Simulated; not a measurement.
Run report: SrTiO3, single-point calculation

The run: single-point calculation of SrTiO3 (C2/m, 10 atoms in the cell). Method and program: DFT, PBEsol, plane waves, PAW, PAW set soft_1, no spin polarisation.

The structure derives from an entry of the Crystallography Open Database. Some settings of this run were made unusual or wrong on purpose.

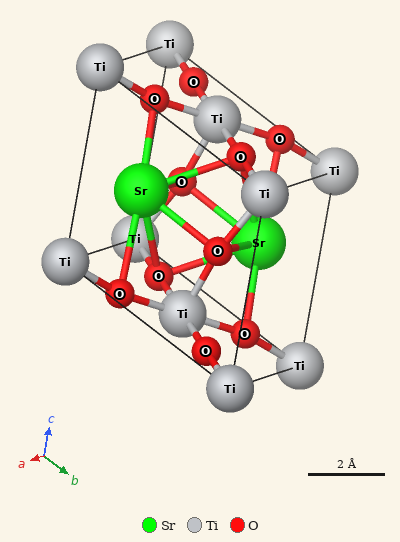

Fig. 1: The structure (ball-and-stick view of the cell of the calculation, seen slightly off an axis).

**Outcome**

```tsv
quantity	value
outcome	converged
space group (tolerance 0.01 Å)	C2/m (12)
electrons treated	80
free energy	−14610.5106 eV
Fermi energy	14.509 eV
gap on the k-point mesh	none (metallic)
pressure	−42.54 GPa
largest force (length of the vector)	2.484 eV/Å
hardware	4 threads of Arm Neoverse N1, 98 GiB of memory available, shared host
wall time	5.6 s (CPU time 21 s)
peak memory	0.41 GiB
```

A setting was made wrong on purpose: a cutoff far too low (`basis.ecutwfc`). The plane-wave basis is far from complete, so energies, forces and above all the stress are wrong. The program still converged, but the numbers can't be taken as results for the intended system. The program warns: the cutoff is below the recommended one; the PAW datasets were made with another functional.

**The input**
```yaml
crystal:
  lattice:
    - [-2.7821903539, 2.8341160128, 4.021310433]
    - [2.8341160128, -2.7821903539, 4.021310433]
    - [2.8186866038, 2.8186866038, -3.9848141831]
  atoms:
    - { symbol: Sr, position: [0.75, 0.25, 0.5] }
    - { symbol: Sr, position: [0.25, 0.75, 0.5] }
    - { symbol: Ti, position: [0.0, 0.0, 0.0] }
    - { symbol: Ti, position: [0.5, 0.5, 0.0] }
    - { symbol: O, position: [0.25, 0.25, 0.0] }
    - { symbol: O, position: [0.75, 0.75, 0.0] }
    - { symbol: O, position: [0.7252818597, 0.2252818597, 0.9505637194] }
    - { symbol: O, position: [0.2252818597, 0.2747181403, 0.5] }
    - { symbol: O, position: [0.2747181403, 0.7747181403, 0.0494362806] }
    - { symbol: O, position: [0.7747181403, 0.7252818597, 0.5] }
basis:
  ecutwfc: "80 eV"
kpoints:
  mp_grid: { grid: [8, 8, 8] }
hamiltonian:
  xc: pbesol
  pseudopotentials: { kind: paw, paw: { folder: soft_1 } }
scf:
  occupations: { method: gaussian, width: 0.05 }
  max_iter: 80
output:
  forces: true
  eigenvalues: true
  stress: true
```

Run as:
```bash
dft run input.yaml --threads 4 --pin off --max-ram 8192MiB --backend cpu --events-out ev --progress --plain --runs-dir out
```

**Output**
```
Warning: basis.ecutwfc = 80 eV is below the records' recommended 420 eV, and the density's cutoff is lower with it unless basis.ecutrho_ratio is high enough to keep the records' density cutoff: compare with a run at a higher cutoff
Warning: [file] the record states the generating functional pbe (its physics header spells it `PBE`), which answers neither for hamiltonian.xc's functional nor for the pbesol family's — results may be inconsistent (PPs are generated against a specific XC)
Warning: [file] the record states the generating functional pbe (its physics header spells it `PBE`), which answers neither for hamiltonian.xc's functional nor for the pbesol family's — results may be inconsistent (PPs are generated against a specific XC)
Warning: [file] the record states the generating functional pbe (its physics header spells it `PBE`), which answers neither for hamiltonian.xc's functional nor for the pbesol family's — results may be inconsistent (PPs are generated against a specific XC)
Engine: dft, aarch64-unknown-linux-gnu
Pseudopotentials: kind: paw
Pseudopotential: Sr, paw, valence charge 10, recommended cutoff 420 eV (normal), [file]
Pseudopotential: Ti, paw, valence charge 12, recommended cutoff 420 eV (normal), [file]
Pseudopotential: O, paw, valence charge 6, recommended cutoff 420 eV (normal), [file]
Functional definition: PBEsol
  exchange = pbesol_x
  correlation = pbesol_c
Crystal: 10 atoms, lattice volume = 128.482 Å³
Basis set: ecut = 80 eV, 181 PW (Γ), exchange–correlation on 36×36×36 points (8 copies of the dense FFT grid, shifted against one another)
Bands: 50, of which v1, the nominal top of the filled ones, is band 40 counted from 1 (39 counted from 0)
Symmetry: 4 space group operations
Space group: C2/m (ITA 12), of the structure as read, at distance tolerance 5.0e-5 Å
k-points: 150 of 512
Non-local potential: Sr, projectors of the file, l = 0: 3, l = 1: 2, l = 2: 2
Non-local potential: Ti, projectors of the file, l = 0: 3, l = 1: 2, l = 2: 3, l = 3: 1
Non-local potential: O, projectors of the file, l = 0: 2, l = 1: 2, l = 2: 1
PAW form: soft (Blöchl's): semilocal exchange-correlation on the pseudo side does not see the compensation charge
PAW frozen core: Sr, regenerated for the run's functional, and the local potential with it (the file was generated under x = pbe(κ = 0.804, μ = 0.2195149727645171), c = pbe(β = 0.06672455060314922))
PAW frozen core: Ti, regenerated for the run's functional, and the local potential with it (the file was generated under x = pbe(κ = 0.804, μ = 0.2195149727645171), c = pbe(β = 0.06672455060314922))
PAW frozen core: O, regenerated for the run's functional, and the local potential with it (the file was generated under x = pbe(κ = 0.804, μ = 0.2195149727645171), c = pbe(β = 0.06672455060314922))
PAW one-centre angular grid: Sr, 110 points (default); XC on 64 Gauss nodes
PAW one-centre angular grid: Ti, 590 points (default); XC on 64 Gauss nodes
PAW one-centre angular grid: O, 110 points (default); XC on 64 Gauss nodes
Initial density: superposition of atomic densities (chi_scale 0.1, normalization cell, long waves kept (reshape's long-wave potential 0.00 eV rms))
Initial wavefunctions: pseudopotential atomic-orbital guess
Functional: x = pbesol(κ = 0.804, μ = 0.12345679012345678), c = pbesol(β = 0.046)
SCF iter   1: F=—  HF=-14862.312620 eV  |F-HF|=—  |Δ(HF+E_count)|=         —  Δρ=7.00e-1  dr2=4.34e2  ethr=3.10e-3  ⟨swp⟩=8.4  Hψ=31751  notcnv=0  defer=28
preconditioner: auto → Kerker (q_TF=auto, 2.521 Å⁻¹)  [metal: Δε(μ)=0.005 eV  Ē_g=13.855 eV  σ=0.050 eV  W_gap=0.05  n_scr=26 (ndim 8)  ℏωp=25.4 eV  f_vac=0.000  D(μ)=3.10/eV (n_scr^D=14)]
SCF iter   2: F=—  HF=-14698.735506 eV  |F-HF|=—  |Δ(HF+E_count)|=    1.64e2  Δρ=4.04e-1  dr2=1.36e2  ethr=3.10e-3  ⟨swp⟩=3.0  Hψ=18766  notcnv=0  defer=417
preconditioner: auto → Resta (q_TF=auto, 2.521 Å⁻¹)  ε∞=4.6  [insulator: Δε(μ)=0.057 eV  Ē_g=11.918 eV  σ=0.050 eV  W_gap=0.57  n_scr=26 (ndim 8)  ℏωp=22.7 eV  f_vac=0.000  D(μ)=0.42/eV (n_scr^D=0)  ε∞_Penn≈4.6]
SCF iter   3: F=—  HF=-14612.209173 eV  |F-HF|=—  |Δ(HF+E_count)|=    8.65e1  Δρ=4.38e-2  dr2=3.60e0  ethr=3.10e-3  ⟨swp⟩=6.0  Hψ=23317  notcnv=0  defer=406
SCF iter   4: F=—  HF=-14610.522853 eV  |F-HF|=—  |Δ(HF+E_count)|=    1.69e0  Δρ=9.34e-3  dr2=1.33e-1  ethr=3.10e-3  ⟨swp⟩=5.8  Hψ=16708  notcnv=0  defer=454
SCF iter   5: F=—  HF=-14610.527319 eV  |F-HF|=—  |Δ(HF+E_count)|=   4.47e-3  Δρ=2.55e-3  dr2=1.43e-2  ethr=1.66e-4  ⟨swp⟩=4.7  Hψ=13059  notcnv=0  defer=485
SCF iter   6: F=—  HF=-14610.523769 eV  |F-HF|=—  |Δ(HF+E_count)|=   3.55e-3  Δρ=7.39e-4  dr2=1.90e-3  ethr=1.79e-5  ⟨swp⟩=2.3  Hψ=9933  notcnv=0  defer=469
SCF iter   7: F=—  HF=-14610.523092 eV  |F-HF|=—  |Δ(HF+E_count)|=   6.77e-4  Δρ=1.40e-4  dr2=5.28e-5  ethr=2.37e-6  ⟨swp⟩=2.1  Hψ=10244  notcnv=0  defer=469
SCF iter   8: F=—  HF=-14610.510630 eV  |F-HF|=—  |Δ(HF+E_count)|=   1.25e-2  Δρ=4.96e-5  dr2=2.30e-6  ethr=6.60e-8  ⟨swp⟩=2.0  Hψ=12997  notcnv=0  defer=317
automatic band count: iteration 8 solves 49 bands in place of 50: the levels show a gap, and the empty bands left out lie too high to hold charge; the band table lists the bands solved (type scf.n_extra_bands for more)
SCF iter   9: F=—  HF=-14610.510630 eV  |F-HF|=—  |Δ(HF+E_count)|=   1.54e-7  Δρ=1.91e-5  dr2=3.69e-7  ethr=2.87e-9  ⟨swp⟩=2.1  Hψ=8483  notcnv=0  defer=317
SCF iter  10: F=-14610.510630 eV  HF=-14610.510630 eV  |F-HF|=6.73e-10  |Δ(HF+E_count)|=   8.21e-9  Δρ=1.16e-6  dr2=1.95e-9  ethr=1.25e-10  ⟨swp⟩=13.7  Hψ=34025  notcnv=0
the search or the solves at the SCF's close seem to have found levels that the self-consistency loop had missed (the run counts 1). By its estimate they hold under 1e-12 electrons; where the run keeps them, the occupations were computed again with them
SCF 1 converged in 10 iterations: F = -14610.510630 eV  dr2 = 1.95e-9
  greatest PAW one-centre occupation: 1.162 electrons in one spin orbital (limit 2), on the Sr atom at site 1 (counted from 0), in its partial waves of l = 1
```

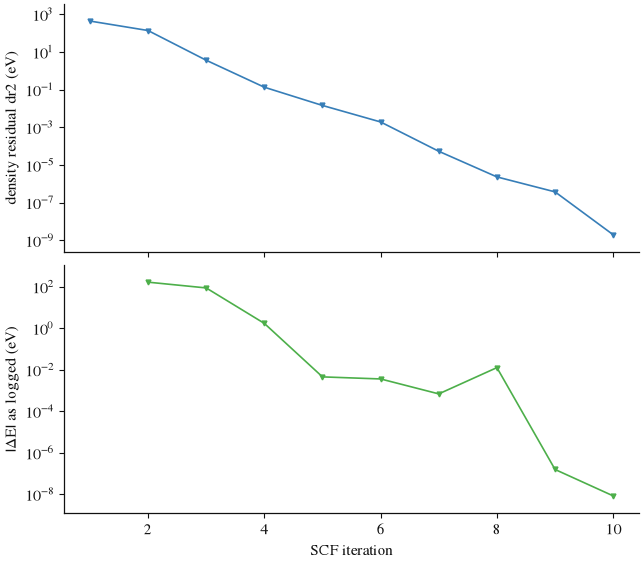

Fig. 2: Convergence of the self-consistent field: density residual dr2 and size of the energy change against the SCF iteration. The residual falls at every step.

```
SCF converged after 10 iterations
Free energy (F): -14610.510630 eV
Harris-Foulkes:  -14610.510630 eV  (|F-HF|=6.73e-10)
Internal energy: -14610.510278 eV  (E = F + TS)
E sigma→0 (E₀):  -14610.510454 eV
Entropy (-TS):   -0.000352 eV (-0.035 meV/atom)
Fermi energy:    14.508534 eV
--- Per-component energies (eV) ---
  E_band       = -609.445830
  E_kinetic    = 1970.141912
  E_local      = -3276.280303  (includes V_loc(G=0)·N_el)
  E_nonlocal   = 432.790997
  E_hartree    = 882.103206
  E_xc         = -1042.798026
  E_vxc        = -1206.562172  (∫ρ·V_xc dr)
  E_paw        = -7931.138393  (= ΣΔE_a)
  E_vpaw       = -294.223846  (= ΣTr[D̂ρ^β])
  E_aug_tail   = 0.481760  (compensation charges beyond the density's cutoff)
  E_ewald      = -5646.570623
  E_core_change = 0.759192  (= ΣΔE_core)
  E_smearing   = -0.000352  (= −TS)
  E_closure    = -0.000000  (closes the sum)
  Σ components = -14610.510630   (vs F -14610.510630, Δ=0.00e0)
--- Forces (eV/Å), atoms counted from 1 ---
  atom   1  Sr     0.05840535     0.05840535     0.03588228
  atom   2  Sr    -0.05840535    -0.05840535    -0.03588228
  atom   3  Ti     0.00000000     0.00000000    -0.00000000
  atom   4  Ti     0.00000000     0.00000000     0.00000000
  atom   5  O      0.01252225    -0.01252225    -0.00000000
  atom   6  O     -0.01252225     0.01252225     0.00000000
  atom   7  O      1.75631047     1.75631047     0.01163124
  atom   8  O     -1.66882827     1.66882827     0.00000000
  atom   9  O     -1.75631047    -1.75631047    -0.01163124
  atom  10  O      1.66882827    -1.66882827    -0.00000000
  max |Σ_I F_I| component: 4.44e-16 eV/Å
--- Stress (GPa, compression-positive) ---
      -43.266215      -1.022968      -3.059731
       -1.022968     -43.266215      -3.059731
       -3.059731      -3.059731     -41.098907
  P = ⅓ Tr σ = -42.5438 GPa (-425.438 kbar)
--- Band table (eV; the first three rows and the last of 150) ---
  k-point 0: bands = ["-64.0643", "-62.6277", "-26.6143", "-26.4573", "-25.8949", "-25.5139", "-25.3943", "-24.4331", "-24.3346", "-23.7188", "-16.3189", "-15.4938", "-15.2727", "-15.2555", "-15.2039", "-15.1715", "-2.8386", "-2.7656", "-2.4581", "-2.4329", "-2.4217", "-2.2607", "3.5779", "7.9756", "8.1954", "9.6185", "9.6683", "9.8148", "9.9801", "10.1361", "10.1395", "12.3895", "12.4071", "12.5425", "13.1845", "13.2505", "13.3270", "14.5582", "14.6944", "14.7907", "15.0341", "15.6614", "16.3563", "16.3821", "18.2470", "18.3117", "18.4588", "19.3091", "20.3752"]
  k-point 1: bands = ["-65.4357", "-64.4093", "-29.9190", "-27.9170", "-27.8304", "-27.5339", "-26.5750", "-25.6695", "-25.5073", "-25.3774", "-16.3654", "-16.1859", "-16.1385", "-15.9699", "-15.9022", "-15.6082", "-3.5488", "-3.2642", "-3.0245", "-2.7158", "-2.4573", "-2.3176", "3.6564", "7.0518", "7.4349", "7.5771", "7.8170", "8.6050", "8.7657", "8.8984", "9.2426", "11.1369", "11.9660", "12.0693", "12.6215", "12.7755", "12.7848", "12.9883", "13.6521", "14.6652", "15.0140", "15.7782", "15.9152", "16.4538", "17.7909", "18.5216", "18.7634", "18.9620", "19.3141"]
  k-point 2: bands = ["-65.9180", "-65.4350", "-29.9558", "-29.4274", "-28.9192", "-28.4809", "-27.7997", "-27.2463", "-25.5403", "-25.5317", "-16.7027", "-16.4989", "-16.3981", "-16.2032", "-16.1805", "-16.0093", "-3.4501", "-3.2821", "-3.2113", "-3.0769", "-2.6894", "-2.5729", "3.8642", "6.2621", "6.7746", "6.8350", "7.6009", "7.8801", "8.2546", "8.4426", "8.5435", "9.7343", "10.2147", "11.2293", "11.8613", "12.1782", "12.6283", "12.7264", "12.7931", "14.2773", "14.9566", "16.0740", "16.2714", "16.9213", "17.5247", "18.5735", "18.6220", "18.9424", "19.5524"]
  k-point 149: bands = ["-67.0208", "-65.7327", "-32.4098", "-30.1655", "-29.7288", "-29.2129", "-28.8674", "-27.3623", "-25.5847", "-25.5305", "-17.0779", "-16.7722", "-16.6368", "-16.4708", "-16.3382", "-15.9847", "-3.7612", "-3.3883", "-3.1452", "-3.0552", "-2.9332", "-2.3521", "4.6735", "5.4234", "6.5620", "6.8049", "6.8509", "7.1170", "7.7991", "9.0574", "9.2816", "9.4947", "9.6178", "9.8911", "10.0194", "10.7987", "11.2654", "11.5270", "12.1539", "13.8469", "14.1955", "16.0105", "17.2312", "17.3099", "17.3442", "17.5380", "18.3860", "18.6758", "19.4850"]
```
